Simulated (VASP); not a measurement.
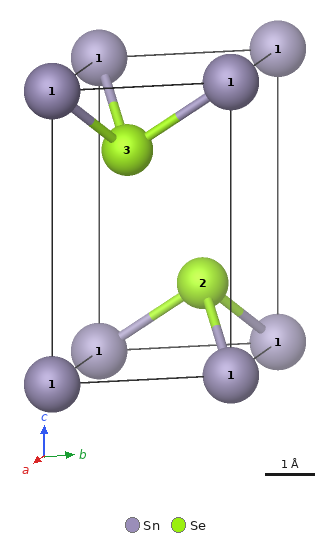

**Figure 1.** The input geometry (ball-and-stick view of the cell of the calculation, seen slightly off an axis; atoms are numbered from 1 in the order of the input). Near neighbours in the crystal (not all of them lie inside the picture): Sn has 6 Se at 2.68 Å; Se has 3 Sn at 2.68 Å.

# SnSe₂: geometry relaxation (part 1 of 4)

- system: SnSe₂ (P-3m1, 3 atoms in the cell)
- method: Kohn-Sham DFT of a periodic cell, PBE, VASP PAW PBE potentials, recommended, no spin polarisation (VASP 6.6.1)

The structure derives from an entry of the Crystallography Open Database.

**OSZICAR**
```
N       E                     dE             d eps       ncg     rms          rms(c)
DAV:   1     0.197282378150E+03    0.19728E+03   -0.12605E+04  2110   0.173E+03
DAV:   2     0.942015933803E+01   -0.18786E+03   -0.18458E+03  2306   0.393E+02
DAV:   3    -0.113918104972E+02   -0.20812E+02   -0.20112E+02  2686   0.121E+02
DAV:   4    -0.120092122497E+02   -0.61740E+00   -0.61670E+00  2576   0.220E+01
DAV:   5    -0.120226040148E+02   -0.13392E-01   -0.13390E-01  3176   0.332E+00    0.523E+00
DAV:   6    -0.117679495812E+02    0.25465E+00   -0.59707E-01  3086   0.884E+00    0.341E+00
DAV:   7    -0.117470584691E+02    0.20891E-01   -0.17477E-01  2676   0.306E+00    0.100E+00
DAV:   8    -0.117467901066E+02    0.26836E-03   -0.13653E-02  2598   0.130E+00    0.286E-01
DAV:   9    -0.117472863155E+02   -0.49621E-03   -0.15000E-03  2518   0.317E-01    0.833E-02
DAV:  10    -0.117472943161E+02   -0.80005E-05   -0.12150E-04  3059   0.968E-02    0.321E-02
DAV:  11    -0.117473269684E+02   -0.32652E-04   -0.50096E-05  2313   0.433E-02    0.699E-03
DAV:  12    -0.117473278538E+02   -0.88534E-06   -0.21280E-06  2990   0.119E-02    0.605E-03
DAV:  13    -0.117473284801E+02   -0.62632E-06   -0.22193E-06  2281   0.889E-03    0.163E-03
DAV:  14    -0.117473285482E+02   -0.68136E-07   -0.82239E-08  2241   0.179E-03
   1 F= -.11747329E+02 E0= -.11747329E+02  d E =-.117473E+02
       N       E                     dE             d eps       ncg     rms          rms(c)
DAV:   1    -0.144586502818E+02   -0.27113E+01   -0.74772E+01  2755   0.156E+02    0.873E+00
DAV:   2    -0.124597486733E+02    0.19989E+01   -0.38100E+00  2646   0.306E+01    0.422E+00
DAV:   3    -0.118064673551E+02    0.65328E+00   -0.21346E+00  2665   0.203E+01    0.730E-01
DAV:   4    -0.117975213336E+02    0.89460E-02   -0.85760E-02  2284   0.326E+00    0.401E-01
DAV:   5    -0.117890822684E+02    0.84391E-02   -0.88042E-03  2883   0.851E-01    0.115E-01
DAV:   6    -0.117888703426E+02    0.21193E-03   -0.54212E-04  2579   0.267E-01    0.543E-02
DAV:   7    -0.117888989904E+02   -0.28648E-04   -0.11054E-04  2528   0.907E-02    0.151E-02
DAV:   8    -0.117889081275E+02   -0.91371E-05   -0.16769E-05  2356   0.449E-02    0.484E-03
DAV:   9    -0.117889106583E+02   -0.25308E-05   -0.26993E-06  2671   0.172E-02    0.345E-03
DAV:  10    -0.117889107849E+02   -0.12662E-06   -0.70302E-07  2372   0.791E-03    0.854E-04
DAV:  11    -0.117889110883E+02   -0.30342E-06   -0.23792E-07  2019   0.462E-03    0.379E-04
DAV:  12    -0.117889110851E+02    0.31946E-08   -0.12587E-08  1181   0.133E-03
   2 F= -.11788911E+02 E0= -.11788911E+02  d E =-.415825E-01
       N       E                     dE             d eps       ncg     rms          rms(c)
DAV:   1    -0.124469386762E+02   -0.65803E+00   -0.13943E+01  2719   0.525E+01    0.435E+00
DAV:   2    -0.119838861113E+02    0.46305E+00   -0.91010E-01  2673   0.163E+01    0.192E+00
DAV:   3    -0.118595780763E+02    0.12431E+00   -0.37234E-01  2656   0.918E+00    0.432E-01
DAV:   4    -0.118571149531E+02    0.24631E-02   -0.14606E-02  2266   0.120E+00    0.260E-01
DAV:   5    -0.118557472232E+02    0.13677E-02   -0.19807E-03  3139   0.373E-01    0.578E-02
DAV:   6    -0.118557326438E+02    0.14579E-04   -0.12883E-04  2422   0.104E-01    0.282E-02
DAV:   7    -0.118557380718E+02   -0.54279E-05   -0.20052E-05  2709   0.361E-02    0.986E-03
DAV:   8    -0.118557374755E+02    0.59625E-06   -0.30018E-06  2323   0.139E-02    0.175E-03
DAV:   9    -0.118557374717E+02    0.38126E-08   -0.47164E-07  2606   0.439E-03
   3 F= -.11855737E+02 E0= -.11855737E+02  d E =-.108409E+00
       N       E                     dE             d eps       ncg     rms          rms(c)
DAV:   1    -0.118560611155E+02   -0.32364E-03   -0.80920E-03  2752   0.138E+00    0.101E-01
DAV:   2    -0.118558070102E+02    0.25411E-03   -0.47299E-04  2662   0.367E-01    0.460E-02
DAV:   3    -0.118557359845E+02    0.71026E-04   -0.22379E-04  2674   0.227E-01    0.911E-03
DAV:   4    -0.118557361827E+02   -0.19815E-06   -0.86029E-06  2274   0.316E-02    0.540E-03
DAV:   5    -0.118557366500E+02   -0.46737E-06   -0.10388E-06  3083   0.904E-03    0.131E-03
DAV:   6    -0.118557367817E+02   -0.13162E-06   -0.56606E-08  1215   0.235E-03    0.632E-04
DAV:   7    -0.118557368500E+02   -0.68360E-07   -0.14759E-08  1096   0.108E-03
   4 F= -.11855737E+02 E0= -.11855737E+02  d E =-.108408E+00
       N       E                     dE             d eps       ncg     rms          rms(c)
DAV:   1    -0.118587469062E+02   -0.30101E-02   -0.99641E-02  2116   0.240E+00    0.243E-01
DAV:   2    -0.118575427797E+02    0.12041E-02   -0.61323E-03  2455   0.966E-01    0.139E-01
DAV:   3    -0.118569767799E+02    0.56600E-03   -0.11046E-03  2667   0.389E-01    0.540E-02
DAV:   4    -0.118569307275E+02    0.46052E-04   -0.18078E-04  2919   0.147E-01    0.156E-02
DAV:   5    -0.118569302336E+02    0.49384E-06   -0.21806E-05  3107   0.384E-02    0.689E-03
DAV:   6    -0.118569304218E+02   -0.18817E-06   -0.24418E-06  2514   0.131E-02    0.151E-03
DAV:   7    -0.118569305126E+02   -0.90826E-07   -0.28496E-07  2313   0.435E-03
   5 F= -.11856931E+02 E0= -.11856931E+02  d E =-.119366E-02
       N       E                     dE             d eps       ncg     rms          rms(c)
DAV:   1    -0.118754312303E+02   -0.18501E-01   -0.88994E-01  2116   0.718E+00    0.727E-01
DAV:   2    -0.118646691469E+02    0.10762E-01   -0.55731E-02  2446   0.260E+00    0.414E-01
DAV:   3    -0.118596256932E+02    0.50435E-02   -0.94904E-03  2708   0.939E-01    0.164E-01
DAV:   4    -0.118591764382E+02    0.44926E-03   -0.13540E-03  2782   0.421E-01    0.441E-02
DAV:   5    -0.118591758293E+02    0.60885E-06   -0.17255E-04  2903   0.112E-01    0.191E-02
DAV:   6    -0.118591793746E+02   -0.35453E-05   -0.22605E-05  2680   0.412E-02    0.440E-03
DAV:   7    -0.118591802527E+02   -0.87811E-06   -0.24704E-06  2369   0.130E-02    0.281E-03
DAV:   8    -0.118591805976E+02   -0.34491E-06   -0.34479E-07  2164   0.602E-03    0.115E-03
DAV:   9    -0.118591807150E+02   -0.11739E-06   -0.12299E-07  1740   0.316E-03    0.332E-04
DAV:  10    -0.118591807239E+02   -0.89253E-08   -0.17226E-08  1115   0.126E-03
   6 F= -.11859181E+02 E0= -.11859181E+02  d E =-.344387E-02
       N       E                     dE             d eps       ncg     rms          rms(c)
DAV:   1    -0.119214030516E+02   -0.62222E-01   -0.34932E+00  2116   0.143E+01    0.144E+00
DAV:   2    -0.118791798013E+02    0.42223E-01   -0.22520E-01  2410   0.512E+00    0.818E-01
DAV:   3    -0.118594896340E+02    0.19690E-01   -0.36165E-02  2744   0.157E+00    0.332E-01
DAV:   4    -0.118575160706E+02    0.19736E-02   -0.50525E-03  2863   0.736E-01    0.816E-02
DAV:   5    -0.118575108827E+02    0.51879E-05   -0.54888E-04  2781   0.217E-01    0.355E-02
DAV:   6    -0.118575280874E+02   -0.17205E-04   -0.81561E-05  2725   0.787E-02    0.865E-03
DAV:   7    -0.118575319501E+02   -0.38628E-05   -0.93658E-06  2427   0.248E-02    0.541E-03
DAV:   8    -0.118575333258E+02   -0.13757E-05   -0.14343E-06  2456   0.103E-02    0.232E-03
DAV:   9    -0.118575336753E+02   -0.34946E-06   -0.46446E-07  2042   0.515E-03    0.677E-04
DAV:  10    -0.118575337277E+02   -0.52392E-07   -0.71633E-08  1693   0.203E-03
   7 F= -.11857534E+02 E0= -.11857534E+02  d E =-.179688E-02
       N       E                     dE             d eps       ncg     rms          rms(c)
DAV:   1    -0.118914520212E+02   -0.33918E-01   -0.17436E+00  2115   0.977E+00    0.101E+00
DAV:   2    -0.118703127975E+02    0.21139E-01   -0.10987E-01  2435   0.345E+00    0.581E-01
DAV:   3    -0.118604400351E+02    0.98728E-02   -0.19388E-02  2676   0.123E+00    0.228E-01
DAV:   4    -0.118596368712E+02    0.80316E-03   -0.27850E-03  2755   0.602E-01    0.698E-02
DAV:   5    -0.118596365138E+02    0.35745E-06   -0.33529E-04  2951   0.164E-01    0.346E-02
DAV:   6    -0.118596448149E+02   -0.83011E-05   -0.50783E-05  2559   0.566E-02    0.681E-03
DAV:   7    -0.118596467025E+02   -0.18876E-05   -0.61073E-06  2385   0.205E-02    0.398E-03
DAV:   8    -0.118596472906E+02   -0.58814E-06   -0.94705E-07  2490   0.102E-02    0.180E-03
DAV:   9    -0.118596474426E+02   -0.15201E-06   -0.31775E-07  1865   0.437E-03    0.515E-04
DAV:  10    -0.118596474639E+02   -0.21320E-07   -0.42607E-08  1531   0.170E-03
   8 F= -.11859647E+02 E0= -.11859647E+02  d E =-.391061E-02
       N       E                     dE             d eps       ncg     rms          rms(c)
DAV:   1    -0.118619688766E+02   -0.23214E-02   -0.80750E-02  2331   0.308E+00    0.211E-01
DAV:   2    -0.118609983084E+02    0.97057E-03   -0.44863E-03  2576   0.866E-01    0.108E-01
DAV:   3    -0.118606179824E+02    0.38033E-03   -0.90211E-04  2560   0.432E-01    0.315E-02
DAV:   4    -0.118605964657E+02    0.21517E-04   -0.86627E-05  3094   0.840E-02    0.145E-02
DAV:   5    -0.118605917108E+02    0.47549E-05   -0.56806E-06  2769   0.227E-02    0.457E-03
DAV:   6    -0.118605911271E+02    0.58363E-06   -0.12398E-06  2664   0.123E-02    0.127E-03
DAV:   7    -0.118605912215E+02   -0.94373E-07   -0.10102E-07  1431   0.273E-03
   9 F= -.11860591E+02 E0= -.11860591E+02  d E =-.943758E-03
       N       E                     dE             d eps       ncg     rms          rms(c)
DAV:   1    -0.118753562277E+02   -0.14765E-01   -0.72404E-01  2329   0.927E+00    0.630E-01
DAV:   2    -0.118667214194E+02    0.86348E-02   -0.40138E-02  2576   0.256E+00    0.324E-01
DAV:   3    -0.118633205029E+02    0.34009E-02   -0.78810E-03  2558   0.125E+00    0.960E-02
DAV:   4    -0.118631286987E+02    0.19180E-03   -0.76325E-04  3113   0.254E-01    0.429E-02
DAV:   5    -0.118630967229E+02    0.31976E-04   -0.53236E-05  2814   0.701E-02    0.126E-02
DAV:   6    -0.118630955858E+02    0.11371E-05   -0.95464E-06  2667   0.326E-02    0.381E-03
DAV:   7    -0.118630962064E+02   -0.62055E-06   -0.95257E-07  2303   0.824E-03    0.112E-03
DAV:   8    -0.118630963727E+02   -0.16630E-06   -0.11532E-07  2000   0.277E-03    0.368E-04
DAV:   9    -0.118630964061E+02   -0.33423E-07   -0.23840E-08  1189   0.162E-03
  10 F= -.11863096E+02 E0= -.11863096E+02  d E =-.344894E-02
       N       E                     dE             d eps       ncg     rms          rms(c)
DAV:   1    -0.119148702490E+02   -0.51774E-01   -0.28726E+00  2321   0.186E+01    0.125E+00
DAV:   2    -0.118813299358E+02    0.33540E-01   -0.15888E-01  2552   0.503E+00    0.644E-01
DAV:   3    -0.118678994578E+02    0.13430E-01   -0.29909E-02  2543   0.238E+00    0.198E-01
DAV:   4    -0.118670245243E+02    0.87493E-03   -0.30396E-03  3103   0.520E-01    0.831E-02
DAV:   5    -0.118669086227E+02    0.11590E-03   -0.22806E-04  2806   0.148E-01    0.229E-02
DAV:   6    -0.118669094138E+02   -0.79114E-06   -0.31830E-05  2704   0.566E-02    0.766E-03
DAV:   7    -0.118669121014E+02   -0.26875E-05   -0.39027E-06  2313   0.170E-02    0.199E-03
DAV:   8    -0.118669126557E+02   -0.55430E-06   -0.45172E-07  2246   0.544E-03    0.784E-04
DAV:   9    -0.118669127486E+02   -0.92932E-07   -0.12521E-07  1778   0.306E-03
  11 F= -.11866913E+02 E0= -.11866913E+02  d E =-.726528E-02
       N       E                     dE             d eps       ncg     rms          rms(c)
DAV:   1    -0.120535817506E+02   -0.18667E+00   -0.11296E+01  2321   0.375E+01    0.249E+00
DAV:   2    -0.119276726951E+02    0.12591E+00   -0.62539E-01  2496   0.989E+00    0.128E+00
DAV:   3    -0.118756209400E+02    0.52052E-01   -0.10610E-01  2507   0.438E+00    0.429E-01
DAV:   4    -0.118708888263E+02    0.47321E-02   -0.13584E-02  3084   0.114E+00    0.157E-01
DAV:   5    -0.118704622166E+02    0.42661E-03   -0.10557E-03  2767   0.330E-01    0.403E-02
DAV:   6    -0.118704828624E+02   -0.20646E-04   -0.10570E-04  2651   0.100E-01    0.156E-02
DAV:   7    -0.118704970883E+02   -0.14226E-04   -0.17237E-05  2276   0.349E-02    0.376E-03
DAV:   8    -0.118704995423E+02   -0.24540E-05   -0.22902E-06  2614   0.118E-02    0.185E-03
DAV:   9    -0.118704999371E+02   -0.39482E-06   -0.61873E-07  2173   0.570E-03    0.849E-04
DAV:  10    -0.118704999900E+02   -0.52889E-07   -0.65402E-08  1938   0.212E-03
  12 F= -.11870500E+02 E0= -.11870500E+02  d E =-.108525E-01
       N       E                     dE             d eps       ncg     rms          rms(c)
DAV:   1    -0.118822911889E+02   -0.11791E-01   -0.70420E-01  2304   0.901E+00    0.613E-01
DAV:   2    -0.118741663364E+02    0.81249E-02   -0.38520E-02  2493   0.248E+00    0.312E-01
DAV:   3    -0.118709105605E+02    0.32558E-02   -0.75084E-03  2492   0.120E+00    0.963E-02
DAV:   4    -0.118707078068E+02    0.20275E-03   -0.78434E-04  3089   0.258E-01    0.425E-02
DAV:   5    -0.118706781248E+02    0.29682E-04   -0.57213E-05  2732   0.723E-02    0.115E-02
DAV:   6    -0.118706782504E+02   -0.12554E-06   -0.90857E-06  2656   0.310E-02    0.382E-03
DAV:   7    -0.118706792581E+02   -0.10078E-05   -0.12530E-06  2216   0.929E-03    0.101E-03
DAV:   8    -0.118706794563E+02   -0.19821E-06   -0.14271E-07  2090   0.319E-03    0.430E-04
DAV:   9    -0.118706794863E+02   -0.30032E-07   -0.45198E-08  1474   0.184E-03
  13 F= -.11870679E+02 E0= -.11870679E+02  d E =-.110320E-01
       N       E                     dE             d eps       ncg     rms          rms(c)
DAV:   1    -0.118842396510E+02   -0.13560E-01   -0.16755E+00  2108   0.832E+00    0.816E-01
DAV:   2    -0.118775450965E+02    0.66946E-02   -0.92150E-02  2177   0.260E+00    0.431E-01
DAV:   3    -0.118721515018E+02    0.53936E-02   -0.95120E-03  2301   0.817E-01    0.208E-01
DAV:   4    -0.118713224535E+02    0.82905E-03   -0.21870E-03  2728   0.511E-01    0.492E-02
DAV:   5    -0.118713260052E+02   -0.35517E-05   -0.30283E-04  2718   0.150E-01    0.213E-02
DAV:   6    -0.118713329227E+02   -0.69175E-05   -0.27763E-05  2592   0.524E-02    0.689E-03
DAV:   7    -0.118713359174E+02   -0.29947E-05   -0.44923E-06  2517   0.177E-02    0.273E-03
DAV:   8    -0.118713361677E+02   -0.25028E-06   -0.11645E-06  2234   0.673E-03    0.170E-03
DAV:   9    -0.118713363110E+02   -0.14334E-06   -0.19794E-07  1910   0.377E-03    0.498E-04
DAV:  10    -0.118713363233E+02   -0.12330E-07   -0.13746E-08  1191   0.148E-03
  14 F= -.11871336E+02 E0= -.11871336E+02  d E =-.656837E-03
       N       E                     dE             d eps       ncg     rms          rms(c)
DAV:   1    -0.118729693954E+02   -0.16331E-02   -0.18038E-01  2108   0.271E+00    0.262E-01
DAV:   2    -0.118722156193E+02    0.75378E-03   -0.99417E-03  2179   0.953E-01    0.141E-01
DAV:   3    -0.118716247977E+02    0.59082E-03   -0.10981E-03  2518   0.367E-01    0.664E-02
DAV:   4    -0.118715485489E+02    0.76249E-04   -0.24934E-04  2925   0.183E-01    0.180E-02
DAV:   5    -0.118715488864E+02   -0.33755E-06   -0.38088E-05  2733   0.508E-02    0.797E-03
DAV:   6    -0.118715497238E+02   -0.83737E-06   -0.33500E-06  2537   0.160E-02    0.228E-03
DAV:   7    -0.118715500907E+02   -0.36694E-06   -0.45598E-07  2503   0.585E-03    0.107E-03
DAV:   8    -0.118715501366E+02   -0.45836E-07   -0.85700E-08  1409   0.188E-03
  15 F= -.11871550E+02 E0= -.11871550E+02  d E =-.870650E-03
       N       E                     dE             d eps       ncg     rms          rms(c)
DAV:   1    -0.118875686179E+02   -0.16019E-01   -0.69153E-01  2149   0.769E+00    0.655E-01
DAV:   2    -0.118769430248E+02    0.10626E-01   -0.40447E-02  2391   0.231E+00    0.371E-01
DAV:   3    -0.118722652092E+02    0.46778E-02   -0.10427E-02  2376   0.121E+00    0.128E-01
DAV:   4    -0.118719915016E+02    0.27371E-03   -0.11540E-03  3113   0.347E-01    0.460E-02
DAV:   5    -0.118719805327E+02    0.10969E-04   -0.10140E-04  2578   0.902E-02    0.200E-02
DAV:   6    -0.118719856740E+02   -0.51413E-05   -0.24365E-05  2605   0.495E-02    0.442E-03
DAV:   7    -0.118719873800E+02   -0.17060E-05   -0.31060E-06  2364   0.127E-02    0.273E-03
DAV:   8    -0.118719881054E+02   -0.72533E-06   -0.70628E-07  2389   0.815E-03    0.672E-04
DAV:   9    -0.118719881865E+02   -0.81121E-07   -0.11118E-07  1894   0.316E-03
  16 F= -.11871988E+02 E0= -.11871988E+02  d E =-.438050E-03
       N       E                     dE             d eps       ncg     rms          rms(c)
DAV:   1    -0.118722241775E+02   -0.23607E-03   -0.10095E-02  2150   0.915E-01    0.793E-02
DAV:   2    -0.118720662548E+02    0.15792E-03   -0.58632E-04  2392   0.309E-01    0.451E-02
DAV:   3    -0.118719984645E+02    0.67790E-04   -0.16319E-04  2470   0.172E-01    0.154E-02
DAV:   4    -0.118719963135E+02    0.21510E-05   -0.18590E-05  3057   0.429E-02    0.578E-03
DAV:   5    -0.118719965207E+02   -0.20727E-06   -0.18125E-06  2878   0.116E-02    0.268E-03
DAV:   6    -0.118719968168E+02   -0.29611E-06   -0.36348E-07  2270   0.613E-03    0.514E-04
DAV:   7    -0.118719968352E+02   -0.18330E-07   -0.52834E-08  1151   0.201E-03
  17 F= -.11871997E+02 E0= -.11871997E+02  d E =-.446699E-03
       N       E                     dE             d eps       ncg     rms          rms(c)
DAV:   1    -0.118731860279E+02   -0.11892E-02   -0.29112E-02  2661   0.260E+00    0.186E-01
DAV:   2    -0.118722836210E+02    0.90241E-03   -0.16198E-03  2686   0.673E-01    0.867E-02
DAV:   3    -0.118720230549E+02    0.26057E-03   -0.85134E-04  2658   0.437E-01    0.185E-02
DAV:   4    -0.118720169141E+02    0.61407E-05   -0.33341E-05  2270   0.642E-02    0.110E-02
DAV:   5    -0.118720118972E+02    0.50170E-05   -0.34357E-06  3265   0.179E-02    0.332E-03
DAV:   6    -0.118720111150E+02    0.78220E-06   -0.46435E-07  2323   0.926E-03    0.709E-04
DAV:   7    -0.118720111273E+02   -0.12389E-07   -0.21200E-08  1148   0.183E-03
  18 F= -.11872011E+02 E0= -.11872011E+02  d E =-.142922E-04
       N       E                     dE             d eps       ncg     rms          rms(c)
DAV:   1    -0.118722312321E+02   -0.22012E-03   -0.51590E-03  2662   0.109E+00    0.786E-02
DAV:   2    -0.118720684051E+02    0.16283E-03   -0.28926E-04  2679   0.285E-01    0.365E-02
DAV:   3    -0.118720236641E+02    0.44741E-04   -0.15072E-04  2658   0.184E-01    0.783E-03
DAV:   4    -0.118720240552E+02   -0.39112E-06   -0.58915E-06  2265   0.269E-02    0.469E-03
DAV:   5    -0.118720244478E+02   -0.39261E-06   -0.61182E-07  3078   0.752E-03    0.139E-03
```

The PBE cell relaxation behind this (3 atoms in its input) took 21 min of wall time on one MPI rank of Intel Xeon Platinum 8259CL (Skylake/Cascade Lake). The command was `mpirun -np 1 vasp_std > vasp.out`. The host was shared with other jobs.
